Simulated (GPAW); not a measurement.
Two runs on YOF (P4/nmm).

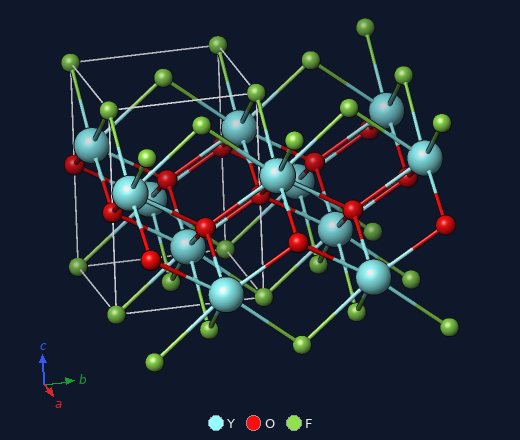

The structure (yttrium teal, oxygen red, fluorine green). 2×2×1 cells are drawn. Some periodic images of atoms are drawn too.

```cif
data_structure
_symmetry_space_group_name_H-M 'P 1'
_symmetry_Int_Tables_number 1
_cell_length_a 3.8323
_cell_length_b 3.8323
_cell_length_c 5.4467
_cell_angle_alpha 90.000
_cell_angle_beta 90.000
_cell_angle_gamma 90.000
_cell_volume 79.99
loop_
_atom_site_label
_atom_site_type_symbol
_atom_site_fract_x
_atom_site_fract_y
_atom_site_fract_z
_atom_site_occupancy
Y1 Y 0.50000 0.00000 0.71148 1
Y2 Y 0.00000 0.50000 0.28852 1
O3 O 0.00000 0.00000 0.50000 1
O4 O 0.50000 0.50000 0.50000 1
F5 F 0.50000 0.50000 0.00000 1
F6 F 0.00000 0.00000 0.00000 1
```

The cell and positions are those that the Materials Project relaxed with its own functionals (PBE, PBE+U or r2SCAN), kept fixed.

The first (GPAW, G0W0 on LDA, PAW, 4×4×2 mesh, 125 bands, screening to 78 eV, Godby-Needs plasmon pole) moved the gap on the mesh from 4.80 eV to 6.47 eV.

What gap does the second give (GPAW, one-shot HSE06 on LDA, PAW, 4×4×2 mesh, static)?

6.82 eV, that is +0.35 eV from the first. A hybrid holds a fixed share of exchange, and no screening is computed.

The 4×4×2 mesh is coarse for this cell, which bears on the long-range parts of exchange and screening.

Wall times in the study that this comes from, which may hold more runs than are used here (GPAW, YOF, 6 atoms, cutoff 600 eV), all on 4 MPI ranks of Arm Neoverse V1, shared host:

| run | level | k-mesh | bands | screening cutoff | frequencies | wall time |
| --- | --- | --- | --- | --- | --- | --- |
| SCF | LDA | 6×6×4 | – | – | – | 21 s |
| states at fixed density | LDA | 4×4×2 | 279 | – | – | 70 s |
| G0W0 | LDA | 4×4×2 | 125 | 78 eV | plasmon pole | 60 s |
| hybrid levels | HSE06 on LDA | 4×4×2 | – | – | – | 4.7 s |

Each time is that of one step. Some steps read the files of earlier runs, which need not all be listed here.

[Paths, hosts, dates, memory and timing lines, banners, echoed tables and standing remarks are left out of the program output.]

[Logs are printed without paths, hosts, clocks, repeated set-up lines and the standing remarks that a program may print on its own settings, such as how far it seeks lower states.]

[Runs of the session that timed out or met a known fault of the program may be left out.]

[Hosts, paths, dates, database ids (printed as entryN), source tags and the programs' standing remarks are cut or masked in the printed files.]
